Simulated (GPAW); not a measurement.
# ZrB: how losses change with momentum transfer

ZrB, cubic, space group Fm3̄m (No. 225), a = 4.650 Å. GPAW computed the loss function with revPBE in the random-phase approximation, with local fields, on 16 × 16 × 16 k-points and with Lorentzian lines of 0.10 eV full width. Each curve belongs to one momentum that the fast electron hands over, and is widened by a Gaussian of 0.8 eV, much as a spectrometer would do.

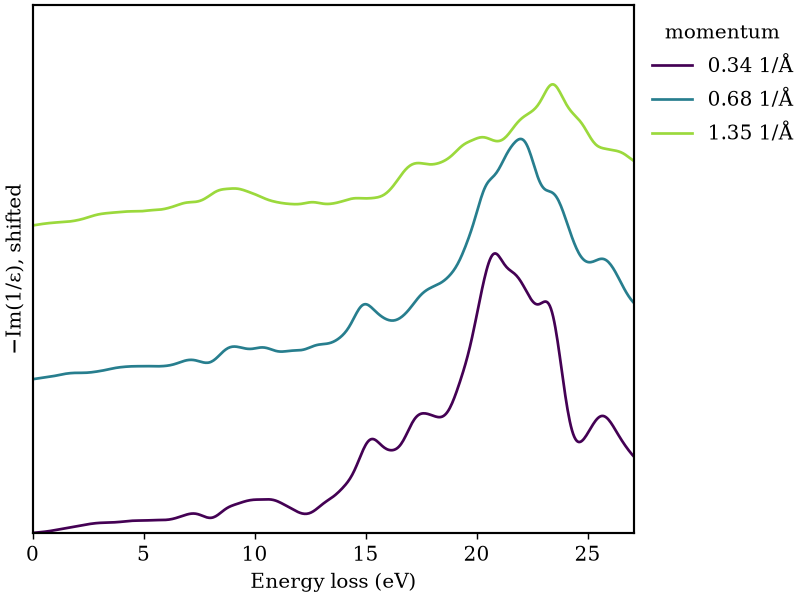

```
momentum (1/Å)  highest point (eV)  its height
          0.34                20.9        2.29
          0.68                22.0        1.96
          1.35                23.5        1.15
```

The highest point moves up with momentum, from 20.9 to 23.5 eV. Such a step can come from weight that passes from one maximum to another, rather than from one excitation that shifts. The momentum points along a cube edge.

Wall times in the study that this comes from, which may hold more runs than are used here (GPAW, revPBE, ZrB, 2 atoms, cutoff 450 eV), all on 1 thread of Intel Xeon Platinum 8259CL at 2.50GHz (Skylake/Cascade Lake), shared host:

| run | k-mesh | local-field cutoff | wall time |
| --- | --- | --- | --- |
| SCF | 8×8×8 | – | 8.4 s |
| states at fixed density | 16×16×16 | – | 44 s |
| loss spectrum | 16×16×16 | 50 eV | 48 s |

Each time is that of one step. Some steps read the files of earlier runs, which need not all be listed here.
